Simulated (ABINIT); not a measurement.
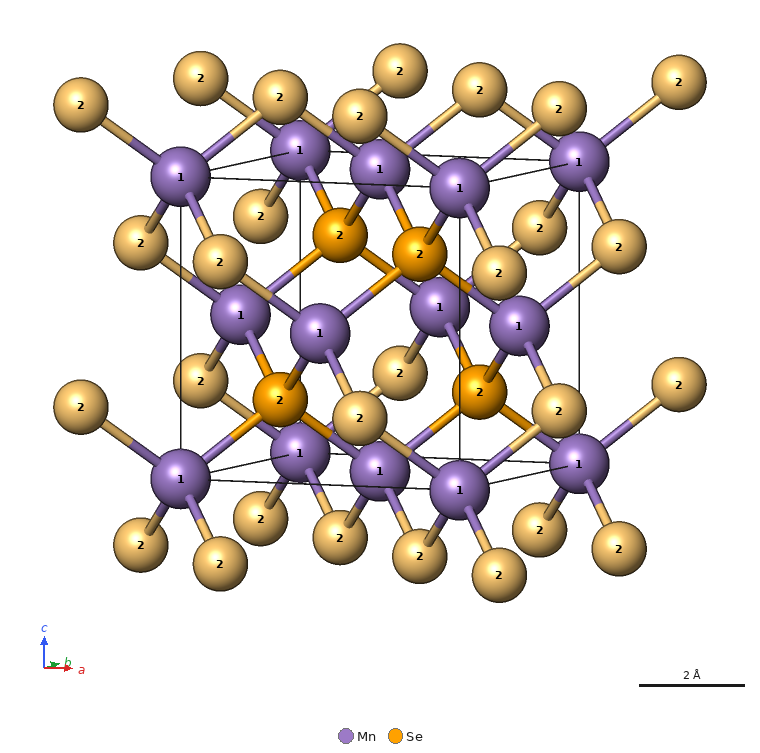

**Figure 1.** The structure (ball-and-stick view of the cell 4 times as large as that of the calculation, set on its symmetry axes, seen at an oblique angle; neighbours outside the cell are drawn fainter; atoms are numbered from 1 in the order of the input). An atom can appear more than once, as a periodic image. Near neighbours in the periodic cell (some may lie outside the picture): Mn has 4 Se at 2.52 Å; Se has 4 Mn at 2.52 Å.

# Hubbard response calculation, with input and output: MnSe (part 1 of 2)

System: MnSe (F-43m, 2 atoms in the cell).
Method: Kohn-Sham DFT of a periodic cell, PBEsol, DFT+U, JTH PAW PBE v2.0, spin-polarised (ABINIT 10.8.3).

The structure derives from an entry of the Crystallography Open Database.

Input
```
# Datasets
ndtset 2

# Pseudopotentials
pp_dirpath "./"
pseudos "Mn.GGA_PBE-JTH.xml, Se.GGA_PBE-JTH.xml"

# Structure
acell 4.1153614665 4.1153614665 4.1153614665 Angstrom
rprim
     0.0000000000     0.7071067812     0.7071067812
     0.7071067812     0.0000000000     0.7071067812
     0.7071067812     0.7071067812     0.0000000000
ntypat 2
znucl 25 34
natom 2
typat 1 2
xred
            0.0            0.0            0.0
            3/4            3/4            3/4

# Plane-wave basis
ecut 598.650497 eV
pawecutdg 44.0
pawxcdev 0

# k points
kptopt 2
ngkpt 4 4 4
nshiftk 1
shiftk 0.0 0.0 0.0

# Exchange and correlation
ixc -116133

# Bands and occupations
nband 16
occopt 3
tsmear 0.05 eV

# Spin
nsppol 2
spinat
     0.0000000000     0.0000000000     4.0000000000
     0.0000000000     0.0000000000     0.0000000000
nsym 1

# DFT+U
usepawu 1
lpawu 2 -1
upawu 0.0 0.0 eV
jpawu 0.0 0.0 eV
dmatpuopt 2

# SCF cycle
nstep 120
tolvrs 1.0e-9

# Output
prteig 0
prtebands 0
prtden 0
prtwf 0

# Linear response
irdwfk 1
macro_uj 1
pawujat 1
pawujv1 -0.1 eV
pawujv2 0.1 eV
```

File gs.abi
```
# Pseudopotentials
pp_dirpath "./"
pseudos "Mn.GGA_PBE-JTH.xml, Se.GGA_PBE-JTH.xml"

# Structure
acell 4.1153614665 4.1153614665 4.1153614665 Angstrom
rprim
     0.0000000000     0.7071067812     0.7071067812
     0.7071067812     0.0000000000     0.7071067812
     0.7071067812     0.7071067812     0.0000000000
ntypat 2
znucl 25 34
natom 2
typat 1 2
xred
            0.0            0.0            0.0
            3/4            3/4            3/4

# Plane-wave basis
ecut 598.650497 eV
pawecutdg 44.0
pawxcdev 0

# k points
kptopt 2
ngkpt 4 4 4
nshiftk 1
shiftk 0.0 0.0 0.0

# Exchange and correlation
ixc -116133

# Bands and occupations
nband 16
occopt 3
tsmear 0.05 eV

# Spin
nsppol 2
spinat
     0.0000000000     0.0000000000     4.0000000000
     0.0000000000     0.0000000000     0.0000000000
nsym 1

# DFT+U
usepawu 1
lpawu 2 -1
upawu 0.0 0.0 eV
jpawu 0.0 0.0 eV
dmatpuopt 2

# SCF cycle
nstep 120
tolvrs 1.0e-9

# Output
prteig 0
prtebands 0
prtden 0
```

Command:
```bash
abinit gs.abi > log 2>&1
ln -s gso_WFK runi_DS1_WFK
ln -s gso_WFK runi_DS2_WFK
abinit run.abi > log 2>&1
lruj runo_DS1_LRUJ.nc runo_DS2_LRUJ.nc > lruj.log 2>&1
```

Log
```
.Version 10.8.3 of ABINIT
 DATASET    1 : space group P1 (#  1); Bravais aP (primitive triclinic)
================================================================================
 Values of the parameters that define the memory need for DATASET  1.
     intxc =       0    ionmov =       0      iscf =      17    lmnmax =      18
     lnmax =       6     mgfft =      36  mpssoang =       3    mqgrid =    3001
     natom =       2  nloc_mem =       2    nspden =       2   nspinor =       1
    nsppol =       2      nsym =       1    n1xccc =       1    ntypat =       2
    occopt =       3   xclevel =       2
       mpw =        1643          nfft =       46656          nkpt =          36
 PAW method is used; the additional fine FFT grid is defined by:
   mgfftf=        48    nfftf =    110592
================================================================================
================================================================================

 DATASET    2 : space group P1 (#  1); Bravais aP (primitive triclinic)
================================================================================
 Values of the parameters that define the memory need for DATASET  2.
     intxc =       0    ionmov =       0      iscf =      17    lmnmax =      18
     lnmax =       6     mgfft =      36  mpssoang =       3    mqgrid =    3001
     natom =       2  nloc_mem =       2    nspden =       2   nspinor =       1
    nsppol =       2      nsym =       1    n1xccc =       1    ntypat =       2
    occopt =       3   xclevel =       2
       mpw =        1643          nfft =       46656          nkpt =          36
 PAW method is used; the additional fine FFT grid is defined by:
   mgfftf=        48    nfftf =    110592
================================================================================
================================================================================

--------------------------------------------------------------------------------
------------- Echo of variables that govern the present computation ------------
--------------------------------------------------------------------------------
 -outvars: echo values of preprocessed input variables --------
            acell      7.7769060808E+00  7.7769060808E+00  7.7769060808E+00 Bohr
              amu      5.49380500E+01  7.89600000E+01
         atvshift1      -0.00367   -0.00367   -0.00367   -0.00367   -0.00367
                        -0.00367   -0.00367   -0.00367   -0.00367   -0.00367
                         0.00000    0.00000    0.00000    0.00000    0.00000
                         0.00000    0.00000    0.00000    0.00000    0.00000
         atvshift2       0.00367    0.00367    0.00367    0.00367    0.00367
                         0.00367    0.00367    0.00367    0.00367    0.00367
                         0.00000    0.00000    0.00000    0.00000    0.00000
                         0.00000    0.00000    0.00000    0.00000    0.00000
           diemix      4.50000000E-01
             ecut      2.20000000E+01 Hartree
           irdwfk           1
              ixc     -116133
           jdtset        1    2
           kptopt           2
         kptrlatt        4    0    0      0    4    0      0    0    4
          kptrlen      3.11076243E+01
            lpawu           2      -1
         macro_uj        1
            natom           2
            nband          16
        natvshift        5
           ndtset           2
            ngfft          36      36      36
          ngfftdg          48      48      48
             nkpt          36
           nspden           2
           nsppol           2
            nstep         120
             nsym           1
           ntypat           2
           occopt           3
        pawecutdg      4.40000000E+01 Hartree
           pawujv1    -3.6749322176E-03 Hartree
           pawujv2     3.6749322176E-03 Hartree
         pawxcdev           0
           prtden           0
        prtebands           0
           prteig           0
            prtwf           0
            rprim      0.0000000000E+00  7.0710678120E-01  7.0710678120E-01
                       7.0710678120E-01  0.0000000000E+00  7.0710678120E-01
                       7.0710678120E-01  7.0710678120E-01  0.0000000000E+00
          spgroup           1
           spinat      0.0000000000E+00  0.0000000000E+00  4.0000000000E+00
                       0.0000000000E+00  0.0000000000E+00  0.0000000000E+00
           tolvrs      1.00000000E-09
           tsmear      1.83746611E-03 Hartree
            typat      1  2
          usepawu           1
           useylm           1
           xangst      0.0000000000E+00  0.0000000000E+00  0.0000000000E+00
                       4.3650000001E+00  4.3650000001E+00  4.3650000001E+00
            xcart      0.0000000000E+00  0.0000000000E+00  0.0000000000E+00
                       8.2486545397E+00  8.2486545397E+00  8.2486545397E+00
             xred      0.0000000000E+00  0.0000000000E+00  0.0000000000E+00
                       7.5000000000E-01  7.5000000000E-01  7.5000000000E-01
            znucl       25.00000   34.00000

================================================================================

 chkinp: Checking input parameters for consistency, jdtset=   1.

 chkinp: Checking input parameters for consistency, jdtset=   2.

================================================================================
== DATASET  1 ==================================================================

--- !DatasetInfo
iteration_state: {dtset: 1, }
dimensions: {natom: 2, nkpt: 36, mband: 16, nsppol: 2, nspinor: 1, nspden: 2, mpw: 1643, }
cutoff_energies: {ecut:  22.0, pawecutdg:  44.0, }
electrons: {nelect:   2.10000000E+01, charge:   0.00000000E+00, occopt:   3.00000000E+00, tsmear:   1.83746611E-03, }
meta: {optdriver: 0, ionmov: 0, optcell: 0, iscf: 17, paral_kgb: 0, }
...

 Real(R)+Recip(G) space primitive vectors, cartesian coordinates (Bohr,Bohr^-1):
 R(1)=  0.0000000  5.4991030  5.4991030  G(1)= -0.0909239  0.0909239  0.0909239
 R(2)=  5.4991030  0.0000000  5.4991030  G(2)=  0.0909239 -0.0909239  0.0909239
 R(3)=  5.4991030  5.4991030  0.0000000  G(3)=  0.0909239  0.0909239 -0.0909239
 Unit cell volume ucvol=  3.3258723E+02 bohr^3
 Angles (23,13,12)=  6.00000000E+01  6.00000000E+01  6.00000000E+01 degrees

 Coarse grid specifications (used for wave-functions):

 getcut: wavevector=  0.0000  0.0000  0.0000  ngfft=  36  36  36
         ecut(hartree)=     22.000   => boxcut(ratio)=   2.19240

 Fine grid specifications (used for densities):

 getcut: wavevector=  0.0000  0.0000  0.0000  ngfft=  48  48  48
         ecut(hartree)=     44.000   => boxcut(ratio)=   2.06701

--- Pseudopotential description ------------------------------------------------
- pspini: atom type   1  psp file is ./Mn.GGA_PBE-JTH.xml
 Pseudopotential format is: paw10
 basis_size (lnmax)=  6 (lmn_size= 18), orbitals=   0   0   1   1   2   2
 Spheres core radius: rc_sph= 2.11191681
 Shapefunction is SIN type: shapef(r)=[sin(pi*r/rshp)/(pi*r/rshp)]**2
 Radius for shape functions =  1.80270168
 Compensation charge density is not taken into account in XC energy/potential

- pspini: atom type   2  psp file is ./Se.GGA_PBE-JTH.xml
 Pseudopotential format is: paw10
 basis_size (lnmax)=  4 (lmn_size=  8), orbitals=   0   0   1   1
 Spheres core radius: rc_sph= 2.21132333
 Shapefunction is BESSEL type: shapef(r,l)=aa(1,l)*jl(q(1,l)*r)+aa(2,l)*jl(q(2,l)*r)
 Radius for shape functions =  2.00656599
 Compensation charge density is not taken into account in XC energy/potential

   1.28175178E+03                                ecore*ucvol(ha*bohr**3)
--------------------------------------------------------------------------------

-inwffil : will read wavefunctions from disk file runi_DS1_WFK

 ******************************************
 DFT+U Method used: FLL
 ******************************************

================================================================================

--- !BeginCycle
iteration_state: {dtset: 1, }
solver: {iscf: 17, nstep: 120, nline: 4, wfoptalg: 10, }
tolerances: {tolvrs: 1.00E-09, }
...

     iter   Etot(hartree)      deltaE(h)  residm     nres2   difmagsph maxmagsph
 ETOT  1  -114.35677525999    -1.144E+02 2.100E-05 7.682E-03 4.147E+00 4.147E+00
 ETOT  2  -114.35676088578     1.437E-05 1.299E-05 1.652E-03 1.953E-03 4.149E+00
 ETOT  3  -114.35675856413     2.322E-06 3.129E-05 1.365E-04 3.768E-04 4.149E+00
 ETOT  4  -114.35675837896     1.852E-07 4.551E-06 7.781E-06 4.454E-05 4.149E+00
 ETOT  5  -114.35675839278    -1.382E-08 1.185E-05 2.510E-06 2.299E-05 4.149E+00
 ETOT  6  -114.35675842438    -3.160E-08 1.765E-06 3.101E-07 7.884E-05 4.149E+00
 ETOT  7  -114.35675842934    -4.953E-09 4.362E-06 7.020E-08 3.350E-05 4.148E+00
 ETOT  8  -114.35675843099    -1.651E-09 6.772E-07 2.886E-08 2.949E-05 4.148E+00
 ETOT  9  -114.35675843129    -3.022E-10 1.641E-06 3.037E-09 8.649E-06 4.148E+00
 ETOT 10  -114.35675843136    -7.098E-11 2.645E-07 4.548E-10 6.719E-07 4.148E+00

 At SCF step   10       nres2   =  4.55E-10 < tolvrs=  1.00E-09 =>converged.

 Cartesian components of stress tensor (hartree/bohr^3)
  sigma(1 1)=  1.23135233E-05  sigma(3 2)=  1.73113896E-10
  sigma(2 2)=  1.23135189E-05  sigma(3 1)= -1.66126882E-11
  sigma(3 3)=  1.23135256E-05  sigma(2 1)= -4.57667736E-11

--- !ResultsGS
iteration_state: {dtset: 1, }
comment   : Summary of ground state results
lattice_vectors:
- [  0.0000000,   5.4991030,   5.4991030, ]
- [  5.4991030,   0.0000000,   5.4991030, ]
- [  5.4991030,   5.4991030,   0.0000000, ]
lattice_lengths: [   7.77691,    7.77691,    7.77691, ]
lattice_angles: [ 60.000,  60.000,  60.000, ] # degrees, (23, 13, 12)
lattice_volume:   3.3258723E+02
convergence: {deltae: -7.098E-11, res2:  4.548E-10, residm:  2.645E-07, diffor: null, }
etotal    :  -1.14356758E+02
entropy   :   0.00000000E+00
fermie    :   8.21498673E-02
cartesian_stress_tensor: # hartree/bohr^3
- [  1.23135233E-05,  -4.57667736E-11,  -1.66126882E-11, ]
- [ -4.57667736E-11,   1.23135189E-05,   1.73113896E-10, ]
- [ -1.66126882E-11,   1.73113896E-10,   1.23135256E-05, ]
pressure_GPa:  -3.6228E-01
xred      :
- [  0.0000E+00,   0.0000E+00,   0.0000E+00, Mn]
- [  7.5000E-01,   7.5000E-01,   7.5000E-01, Se]
cartesian_forces: # hartree/bohr
- [ -4.95333048E-09,   3.55840478E-09,   9.47594834E-09, ]
- [  4.95333048E-09,  -3.55840478E-09,  -9.47594834E-09, ]
force_length_stats: {min:   1.12690427E-08, max:   1.12690427E-08, mean:   1.12690427E-08, }
...

 Integrated electronic and magnetization densities in atomic spheres:
 ------------------------------------------------------------------------------------------------------------
 Radius=ratsph(iatom), smearing ratsm=  0.0000. Diff(up-dn)=approximate z local magnetic moment.
    Atom    Radius    up_density   dn_density  Total(up+dn)  Diff(up-dn)
    1 Mn   2.11192     8.580691     4.432230     13.012921     4.148460
    2 Se   2.21132     2.054464     1.956506      4.010970     0.097958
 ------------------------------------------------------------------------------------------------------------
  Sum:                10.635155     6.388737     17.023892     4.246418
 Total magnetization (from the atomic spheres):                4.246418
 Total magnetization (exact up - dn):                          4.875046

 ---------- DFT+U DATA ---------------------------------------------------

 ====== For Atom     1, occupations for correlated orbitals. lpawu =   2

 Atom   1. Occ. for lpawu and for spin  1 =   4.38565
 Atom   1. Occ. for lpawu and for spin  2 =   0.31716
 => On atom   1,  local Mag. for lpawu is       -4.068492

 == Occupation matrix for correlated orbitals:

 Occupation matrix for spin  1
     0.87516    0.00000   -0.00000   -0.00000    0.00000
     0.00000    0.87516    0.00000   -0.00000   -0.00000
    -0.00000    0.00000    0.88008    0.00000   -0.00000
    -0.00000   -0.00000    0.00000    0.87516   -0.00000
     0.00000   -0.00000   -0.00000   -0.00000    0.88008

 Occupation matrix for spin  2
     0.09116   -0.00000    0.00000    0.00000    0.00000
    -0.00000    0.09116    0.00000   -0.00000    0.00000
     0.00000    0.00000    0.02184    0.00000   -0.00000
     0.00000   -0.00000    0.00000    0.09116    0.00000
     0.00000    0.00000   -0.00000    0.00000    0.02184

 ---------- calculate U, (J) start ----------

 All pawujat  ok and equal to   1
 macro_uj=1 and nspden=2: standard determination of Hubbard U-parameter

*********************************************************************
************************  Linear Response U  ************************

 Info printed for perturbed atom:    1

  Perturbations           Occupations
 --------------- -----------------------------
    alpha [eV]     Unscreened      Screened
 --------------- -----------------------------
   0.0000000000   4.6942263693   4.6942263693
  -0.1000000000   4.7022424337   4.7028072287

                    Scalar response functions:
                    Chi0 [eV^-1]:     -0.17813
                    Chi [eV^-1]:      -0.08581

 The scalar U from the two-point regression scheme is   6.04012 eV.
*********************************************************************
*********************************************************************
Note: For more reliable linear regressions of the response
matrices, it is advised that you have more than two points.
See the LRUJ protocol for more information.
```

Time and hardware: the ABINIT run behind this (2 atoms in its input) took 3.8 min (wall time) on one thread of Arm Neoverse V2. The host was shared, so the time is rough.
